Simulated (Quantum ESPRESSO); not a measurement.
# Energy along a hop: V_O in Al₂O₃

An O vacancy in Al₂O₃ (R3̄c), in a supercell of 80 atoms with charge +2. A path for an O atom between two relaxed sites was found by the nudged elastic band method with three images, the highest of which climbs to the saddle (PBEsol, Quantum ESPRESSO). Points are images; the line only guides the eye.

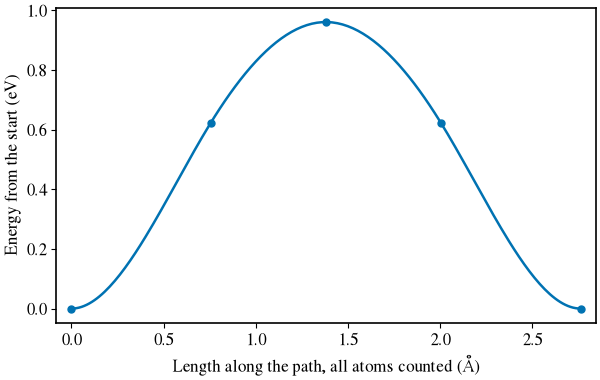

The barrier is 0.96 eV, the same both ways to within 0.01 eV. With an assumed attempt frequency of 10¹³ per second, that means less than one hop in a quarter of an hour at 300 K. Charged cells stand in a uniform background.

Values given without a source come from calculations.

Cost of the run (Quantum ESPRESSO's neb.x, nudged elastic band, PBEsol, Al32O47, 79 atoms, charge +2, cutoff 489.8 eV): 17 min of wall time on 4 MPI ranks of Arm Neoverse V1, shared host.

[This study's Quantum ESPRESSO runs used version 7.5.]
